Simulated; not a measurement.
# The crystal structure of LaGe

LaGe, orthorhombic, space group Cmcm (No. 63), a = 4.535 Å, b = 13.561 Å and c = 6.709 Å. The picture shows the structure after relaxing cell and atoms with PBEsol.

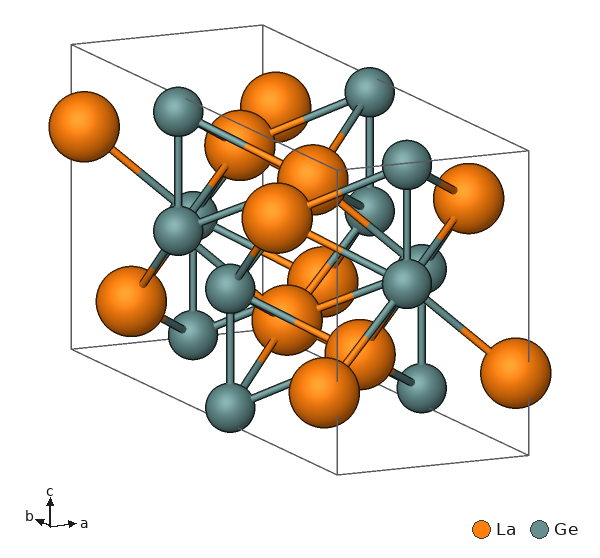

The picture shows more atoms than one cell owns: a corner is shared by eight cells, an edge by four and a face by two. That gives:

| element | place | drawn | share of each | atoms |
| --- | --- | --- | --- | --- |
| La | on a face | 8 | 1/2 | 4 |
| La | inside | 4 | 1 | 4 |
| Ge | on a face | 8 | 1/2 | 4 |
| Ge | inside | 4 | 1 | 4 |

So the cell holds 8 La and 8 Ge, which is eight formula units of LaGe.

Its volume is 412.59 Å³ and the atoms in it weigh 1692.28 u, so the density is 1692.28 × 1.6605 / 412.59 = 6.81 g/cm³.

The structure is taken as given: this run doesn't tell whether it is the form that the compound takes at room conditions.

The run (cell relaxation, PBEsol, LaGe, 8 atoms, k-mesh 9×9×6, cutoff 420 eV) took 2.1 min on 4 threads of Arm Neoverse V1, shared host.
